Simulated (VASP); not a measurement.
# Counting the atoms in a cell of LaCo₂B₂

LaCo₂B₂, tetragonal, space group I4/mmm (No. 139); a = 3.545 Å and c = 9.992 Å. This is the relaxed structure, by AM05+U in VASP.

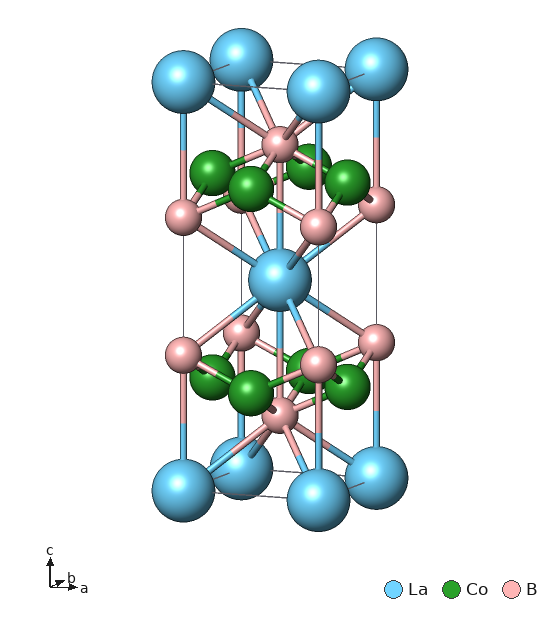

An atom on a face belongs half to this cell, one on an edge a quarter and one at a corner an eighth, since the neighbouring cells share it. That gives:

```
element        place  drawn  share of each  atoms
     La  at a corner      8            1/8      1
     La       inside      1              1      1
     Co    on a face      8            1/2      4
      B   on an edge      8            1/4      2
      B       inside      2              1      2
```

So the cell holds 2 La, 4 Co and 4 B, which is two formula units of LaCo₂B₂.

Its volume is 125.57 Å³ and the atoms in it weigh 556.78 u, so the density is 556.78 × 1.6605 / 125.57 = 7.36 g/cm³.

Cost of the run (VASP, cell relaxation, AM05+U, spin-polarised, LaCo2B2, 5 atoms, k-mesh 7×7×7, cutoff 420 eV): 2.2 min of wall time on 8 MPI ranks of AMD EPYC 9R45 (Zen 5), shared host.
